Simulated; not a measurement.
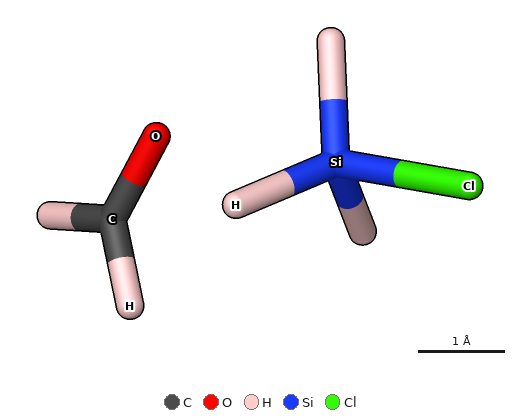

Fig. 1: The starting structure (stick view, seen at a tilt).

# CH5ClOSi: geometry relaxation

The run: geometry relaxation of CH5ClOSi. Method and program: RKS PBE-D4/def2-SVP.

Figures and captions count atoms from 1; the log counts them from 0 in places.

**What the program printed**
```
Functional definition: PBE
  name "PBE"
  cite "Perdew, Burke & Ernzerhof, Phys. Rev. Lett. 77, 3865 (1996) doi:10.1103/PhysRevLett.77.3865"
  parent pbe
  parameter kappa = 0.804
  parameter beta = 0.06672455060314922
  exchange = pbe_x(kappa = kappa, mu = beta*pi^2/3)
  correlation = pbe_c(beta = beta)
982 factors; their error is unknown
mean field evaluation 1: about -23540.8417 eV, gradient 3.7e1 eV
mean field evaluation 2: about -23532.9310 eV, gradient 7.4e1 eV
mean field evaluation 4: about -23544.0226 eV, gradient 3.3e0 eV
mean field evaluation 8: about -23544.0521 eV, gradient 4.1e-2 eV
mean field evaluation 16: about -23543.9926 eV, gradient 5.9e-5 eV
mean field -23543.99258655 eV, -865.2257688645 hartree, gradient 5.9e-5 eV, S^2 0.000000; 0 other end points of the search recorded, 0 dependent functions left out
the calculation of the forces begins
reference -23543.99261792 eV, -865.2257700172 hartree; 25, 25 occupied and 64, 64 virtual orbitals, 982 factors
relax step   1: F+E_penalty+E_count = -23544.14431665 eV  Δ(F+E_penalty+E_count) = +0.000e0 eV  max|allowed force component| = 1.532e0 eV/Å  Δτ_max = 0.0000 Å  (25 SCF iters, accepted)
these checks for a lower state are left out or cut short: starts, cluster_reference, orbital_swaps, neighbouring_geometries, increment
982 factors; their error is unknown
mean field -23544.11210745 eV, -865.2301611764 hartree, gradient 6.1e-6 eV, S^2 0.000000; 0 other end points of the search recorded, 0 dependent functions left out
the calculation of the forces begins
reference -23544.11213874 eV, -865.2301623264 hartree; 25, 25 occupied and 64, 64 virtual orbitals, 982 factors
relax step   2: F+E_penalty+E_count = -23544.26466441 eV  Δ(F+E_penalty+E_count) = -1.203e-1 eV  max|allowed force component| = 6.337e-1 eV/Å  Δτ_max = 0.1071 Å  (29 SCF iters, accepted)
these checks for a lower state are left out or cut short: starts, cluster_reference, orbital_swaps, neighbouring_geometries, increment
982 factors; their error is unknown
mean field -23543.64479591 eV, -865.2129877943 hartree, gradient 1.9e-5 eV, S^2 0.000000; 0 other end points of the search recorded, 0 dependent functions left out
the calculation of the forces begins
reference -23543.64482761 eV, -865.2129889590 hartree; 25, 25 occupied and 64, 64 virtual orbitals, 982 factors
relax step   3: F+E_penalty+E_count = -23543.79688440 eV  Δ(F+E_penalty+E_count) = +4.678e-1 eV  max|allowed force component| = 3.524e0 eV/Å  Δτ_max = 0.1949 Å  (33 SCF iters, rejected (line search))
these checks for a lower state are left out or cut short: starts, cluster_reference, orbital_swaps, neighbouring_geometries, increment
982 factors; their error is unknown
mean field evaluation 32: about -23544.1773 eV, gradient 1.4e0 eV
mean field -23544.12771170 eV, -865.2307346222 hartree, gradient 1.4e-5 eV, S^2 0.000000; 0 other end points of the search recorded, 0 dependent functions left out
the calculation of the forces begins
reference -23544.12774294 eV, -865.2307357702 hartree; 25, 25 occupied and 64, 64 virtual orbitals, 982 factors
relax step   4: F+E_penalty+E_count = -23544.28098938 eV  Δ(F+E_penalty+E_count) = -1.632e-2 eV  max|allowed force component| = 4.364e-1 eV/Å  Δτ_max = 0.0214 Å  (29 SCF iters, accepted)
these checks for a lower state are left out or cut short: starts, cluster_reference, orbital_swaps, neighbouring_geometries, increment
982 factors; their error is unknown
mean field -23544.10619866 eV, -865.2299440324 hartree, gradient 2.0e-5 eV, S^2 0.000000; 0 other end points of the search recorded, 0 dependent functions left out
the calculation of the forces begins
reference -23544.10623007 eV, -865.2299451868 hartree; 25, 25 occupied and 64, 64 virtual orbitals, 982 factors
relax step   5: F+E_penalty+E_count = -23544.25724592 eV  Δ(F+E_penalty+E_count) = +2.374e-2 eV  max|allowed force component| = 8.741e-1 eV/Å  Δτ_max = 0.0889 Å  (27 SCF iters, rejected (line search))
these checks for a lower state are left out or cut short: starts, cluster_reference, orbital_swaps, neighbouring_geometries, increment
982 factors; their error is unknown
mean field -23544.14288484 eV, -865.2312922246 hartree, gradient 2.4e-5 eV, S^2 0.000000; 0 other end points of the search recorded, 0 dependent functions left out
the calculation of the forces begins
reference -23544.14291609 eV, -865.2312933731 hartree; 25, 25 occupied and 64, 64 virtual orbitals, 982 factors
relax step   6: F+E_penalty+E_count = -23544.29512123 eV  Δ(F+E_penalty+E_count) = -1.413e-2 eV  max|allowed force component| = 4.662e-2 eV/Å  Δτ_max = 0.0444 Å  (28 SCF iters, accepted)
these checks for a lower state are left out or cut short: starts, cluster_reference, orbital_swaps, neighbouring_geometries, increment
982 factors; their error is unknown
mean field -23544.14342362 eV, -865.2313120246 hartree, gradient 1.9e-5 eV, S^2 0.000000; 0 other end points of the search recorded, 0 dependent functions left out
the calculation of the forces begins
reference -23544.14345479 eV, -865.2313131699 hartree; 25, 25 occupied and 64, 64 virtual orbitals, 982 factors
relax step   7: F+E_penalty+E_count = -23544.29593369 eV  Δ(F+E_penalty+E_count) = -8.125e-4 eV  max|allowed force component| = 2.036e-2 eV/Å  Δτ_max = 0.0405 Å  (28 SCF iters, accepted)
982 factors; their error is unknown
mean field evaluation 64: about -23543.1792 eV, gradient 2.2e1 eV
```

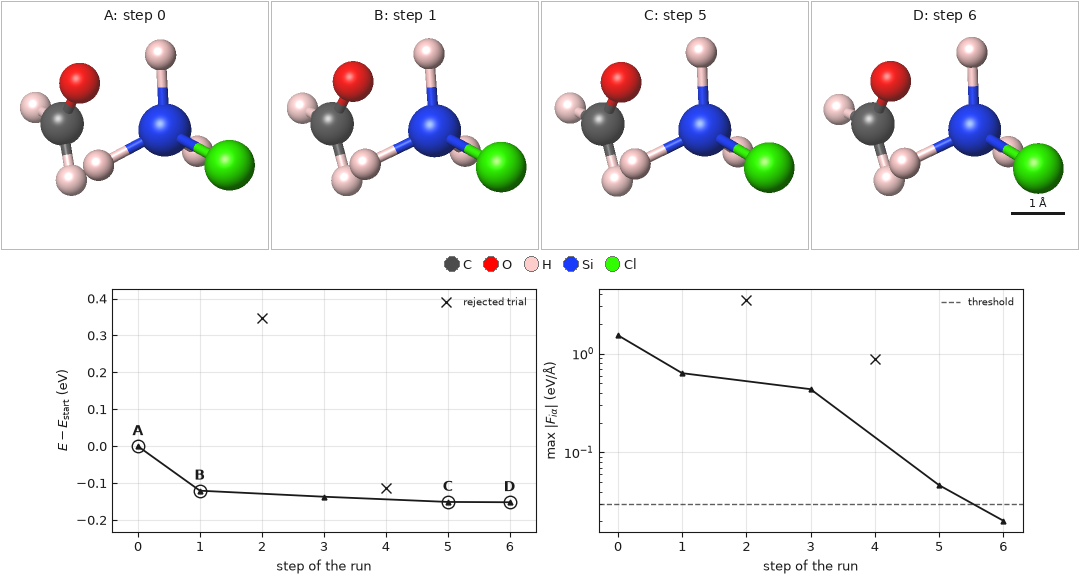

Fig. 2: Frames of the relaxation (ball-and-stick view, seen at a tilt) above the curves, on which the letters mark them (the first geometry is step 0 here and step 1 in the log).

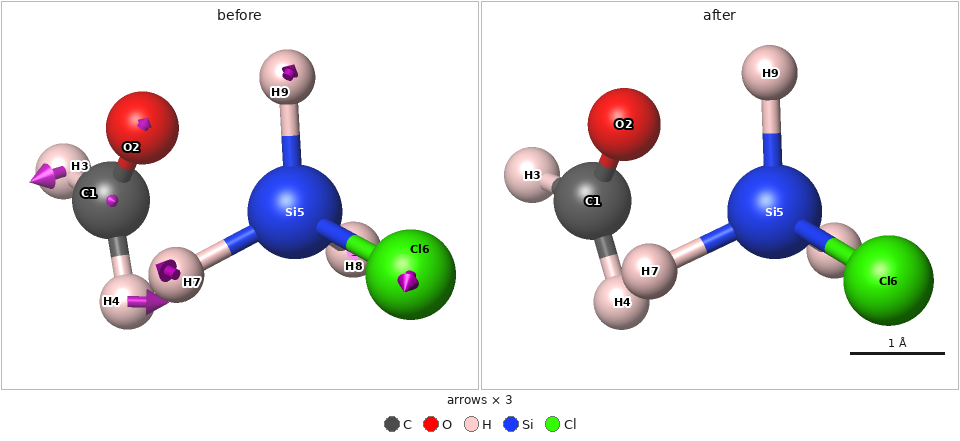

Fig. 3: Before (left) and after (right) the relaxation, at one scale (ball-and-stick view, seen at a tilt). The pink arrows give the displacements, magnified 3 times. The largest moves after the best rigid fit, 0.15 Å, are those of H3 and H4. By element the largest moves are H 0.15 Å, Cl 0.09 Å, O 0.04 Å, C 0.03 Å, Si 0.02 Å. Among the contacts that change: Si5–Cl6 2.027 → 2.097 Å, Si5–H9 1.453 → 1.496 Å, Si5–H7 1.459 → 1.499 Å, C1–H3 1.101 → 1.127 Å. The energy falls by 0.152 eV in 6 geometry steps. Largest force component: 1.5 eV/Å at the start, 0.02 eV/Å at the end. The line search rejected the trial steps at points 2, 4 (counted from 0) and went back. (Atoms are counted from 1 in the order of the input.)

```
mean field -23544.14342362 eV, -865.2313120246 hartree, gradient 1.9e-5 eV, S^2 0.000000; 1 other end points of the search recorded, 0 dependent functions left out
the calculation of the forces begins
reference -23544.14345479 eV, -865.2313131699 hartree; 25, 25 occupied and 64, 64 virtual orbitals, 982 factors
Total energy: -23544.29596486 eV, -865.2369178114 hartree
Atom 0 at    -0.276916     0.131533    -2.010742 Å, force     0.009115    -0.001115    -0.004114 eV/Å
Atom 1 at     0.695449    -0.060485    -1.312444 Å, force    -0.008906     0.005452     0.003842 eV/Å
Atom 2 at    -0.202429     0.165222    -3.134885 Å, force    -0.005766     0.002721     0.000967 eV/Å
Atom 3 at    -1.308630     0.286841    -1.580774 Å, force     0.001878    -0.004126     0.002388 eV/Å
Atom 4 at     0.253736    -0.101832     1.452680 Å, force     0.003135    -0.020361    -0.011580 eV/Å
Atom 5 at    -0.124885    -0.142181     3.515136 Å, force    -0.001504     0.004940     0.006505 eV/Å
Atom 6 at    -0.004597     1.301022     0.992821 Å, force     0.001348     0.004929    -0.003955 eV/Å
Atom 7 at    -0.709083    -1.065483     0.825046 Å, force    -0.002698     0.004914    -0.001832 eV/Å
Atom 8 at     1.677354    -0.514539     1.253362 Å, force     0.003398     0.002646     0.007778 eV/Å
Dipole moment:    -0.252922     0.079267    -0.784166 e Å
```

**Trajectory as extended XYZ (Å, eV, eV/Å), 7 frames, from step=1 to step=7**
```
9
Properties=species:S:1:pos:R:3:forces:R:3 step=1 energy=-23544.14432
C    -0.2780    0.1304   -2.0420   -0.8736   0.1822  -0.5379
O     0.6608   -0.0389   -1.3269    1.5323  -0.2944   1.1339
H    -0.2161    0.0180   -3.1350    0.1169  -0.0871  -0.8967
H    -1.2739    0.4100   -1.6595   -0.7727   0.1984   0.3313
Si    0.2590   -0.0952    1.4694   -0.0183   0.0213  -0.4366
Cl   -0.0949   -0.2115    3.4621   -0.2353  -0.0751   1.4660
H    -0.0260    1.2863    1.0983   -0.1148   0.7213  -0.3568
H    -0.6804   -1.0325    0.8613   -0.4391  -0.4629  -0.4622
H     1.6495   -0.4665    1.2725    0.8047  -0.2038  -0.2411
9
Properties=species:S:1:pos:R:3:forces:R:3 step=2 energy=-23544.26466
C    -0.2645    0.1515   -2.0054   -0.1836  -0.6337   0.1856
O     0.6807   -0.1004   -1.2888    0.0959   0.2428  -0.0936
H    -0.1999    0.0945   -3.1237    0.1127   0.1971  -0.1653
H    -1.2957    0.3324   -1.5890   -0.0195   0.2291   0.0218
Si    0.2445   -0.0895    1.4646   -0.0117  -0.0467   0.0783
Cl   -0.1104   -0.1951    3.5401    0.0248   0.0324  -0.2421
H    -0.0168    1.3051    1.0097   -0.0594   0.1963   0.0510
H    -0.6933   -1.0256    0.7843   -0.1766  -0.1468   0.0642
H     1.6554   -0.4728    1.2084    0.2173  -0.0704   0.1001
9
Properties=species:S:1:pos:R:3:forces:R:3 step=3 energy=-23543.79688 accepted=F
C    -0.3116   -0.0375   -2.0129    2.6679   3.5238   1.3881
O     0.7245    0.0200   -1.2895   -2.7290  -1.1615  -1.8182
H    -0.1828    0.1521   -3.1480   -0.2907  -1.0994   0.6929
H    -1.3013    0.3659   -1.5668    0.3438  -1.2792  -0.2977
Si    0.2428   -0.0953    1.4655    0.0179   0.0579   0.1100
Cl   -0.1154   -0.1865    3.5608    0.0694   0.0281  -0.5390
H    -0.0029    1.3122    0.9975   -0.0311  -0.0305   0.1661
H    -0.7152   -1.0304    0.7840   -0.0269  -0.0161   0.1571
H     1.6620   -0.5003    1.2097   -0.0214  -0.0231   0.1407
9
Properties=species:S:1:pos:R:3:forces:R:3 step=4 energy=-23544.28099
C    -0.2689    0.1438   -1.9968   -0.1469  -0.4364   0.1261
O     0.6767   -0.0893   -1.2749    0.0984   0.1688  -0.0743
H    -0.1902    0.1043   -3.1161    0.0795   0.1397  -0.1181
H    -1.3025    0.3260   -1.5863   -0.0224   0.1583   0.0119
Si    0.2480   -0.0911    1.4455   -0.0021  -0.0414   0.1203
Cl   -0.1097   -0.1866    3.5205    0.0166   0.0258  -0.1804
H    -0.0172    1.3113    1.0057   -0.0346   0.1156   0.0193
H    -0.7020   -1.0367    0.7883   -0.1124  -0.0901   0.0393
H     1.6659   -0.4816    1.2144    0.1237  -0.0404   0.0560
9
Properties=species:S:1:pos:R:3:forces:R:3 step=5 energy=-23544.25725 accepted=F
C    -0.2833    0.0926   -2.0325    0.8491   0.6664   0.6690
O     0.7073   -0.0182   -1.3188   -0.8741  -0.1597  -0.6460
H    -0.2022    0.1123   -3.1583   -0.0537  -0.2258   0.0832
H    -1.3036    0.3220   -1.5969    0.0705  -0.2854  -0.1053
Si    0.2463   -0.0974    1.4838   -0.0204   0.0346   0.0948
Cl   -0.1135   -0.1838    3.5654    0.0477   0.0197  -0.3466
H    -0.0002    1.3024    1.0193   -0.0404   0.0979   0.0887
H    -0.7081   -1.0291    0.8092   -0.1027  -0.0922   0.0649
H     1.6572   -0.5006    1.2290    0.1241  -0.0555   0.0974
9
Properties=species:S:1:pos:R:3:forces:R:3 step=6 energy=-23544.29512
C    -0.2807    0.1307   -2.0174    0.0466  -0.0043   0.0157
O     0.6784   -0.0571   -1.2989   -0.0428   0.0117  -0.0337
H    -0.1872    0.1314   -3.1410   -0.0117   0.0072   0.0120
H    -1.3169    0.3146   -1.6092    0.0148  -0.0109   0.0047
Si    0.2562   -0.1009    1.4572   -0.0132   0.0065  -0.0109
Cl   -0.1125   -0.1617    3.5211    0.0000   0.0036   0.0113
H    -0.0098    1.3065    1.0134    0.0052  -0.0045  -0.0043
H    -0.7087   -1.0595    0.8259    0.0000  -0.0048   0.0030
H     1.6813   -0.5038    1.2491    0.0011  -0.0045   0.0021
9
Properties=species:S:1:pos:R:3:forces:R:3 step=7 energy=-23544.29593
C    -0.2769    0.1315   -2.0107    0.0091  -0.0011  -0.0041
O     0.6954   -0.0605   -1.3124   -0.0089   0.0055   0.0038
H    -0.2024    0.1652   -3.1349   -0.0058   0.0027   0.0010
H    -1.3086    0.2868   -1.5808    0.0019  -0.0041   0.0024
Si    0.2537   -0.1018    1.4527    0.0031  -0.0204  -0.0116
Cl   -0.1249   -0.1422    3.5151   -0.0015   0.0049   0.0065
H    -0.0046    1.3010    0.9928    0.0013   0.0049  -0.0040
H    -0.7091   -1.0655    0.8250   -0.0027   0.0049  -0.0018
H     1.6774   -0.5145    1.2534    0.0034   0.0026   0.0078
```

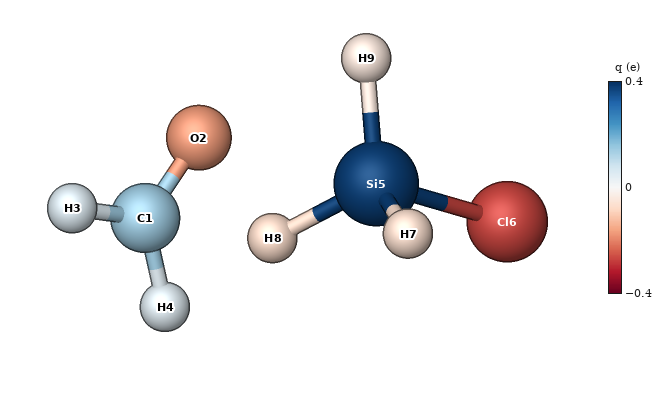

Fig. 4: Mulliken charges, as the colour of each atom (ball-and-stick view, seen at a tilt; atoms are numbered from 1 in the order of the input; Mulliken charges depend strongly on the basis). By element: C +0.14, O −0.17, H −0.07 to +0.05, Si +0.38 and Cl −0.27 e.

The run was set up as follows.

**Input**
```yaml
crystal:
  periodic: [false, false, false]
  atoms:
    - {symbol: C, position_ang: [-0.278000, 0.130400, -2.042000]}
    - {symbol: O, position_ang: [0.660800, -0.038900, -1.326900]}
    - {symbol: H, position_ang: [-0.216100, 0.018000, -3.135000]}
    - {symbol: H, position_ang: [-1.273900, 0.410000, -1.659500]}
    - {symbol: Si, position_ang: [0.259000, -0.095200, 1.469400]}
    - {symbol: Cl, position_ang: [-0.094900, -0.211500, 3.462100]}
    - {symbol: H, position_ang: [-0.026000, 1.286300, 1.098300]}
    - {symbol: H, position_ang: [-0.680400, -1.032500, 0.861300]}
    - {symbol: H, position_ang: [1.649500, -0.466500, 1.272500]}
basis:
  gaussian: {orbitals: def2-SVP}
hamiltonian: {xc: pbe, dispersion: d4}
relax: {f_tol: 0.03, max_steps: 250}
```

Run as:
```bash
dft run in.yaml --threads 4 --pin off --events-out ev --progress --plain --max-ram 9574MiB
```

**Summary**

```tsv
quantity	value
outcome	converged
total energy	−23544.2960 eV
mean-field energy	−23544.1435 eV
dispersion energy	−0.1525 eV
SCF solution under orbital rotations	stable
largest force (length of the vector) at the end	0.024 eV/Å
dipole moment	3.98 D
hardware	4 threads of Intel Xeon, 31 GiB of memory available, shared host
wall time	4.4 s (CPU time 15 s)
peak memory	0.16 GiB
```
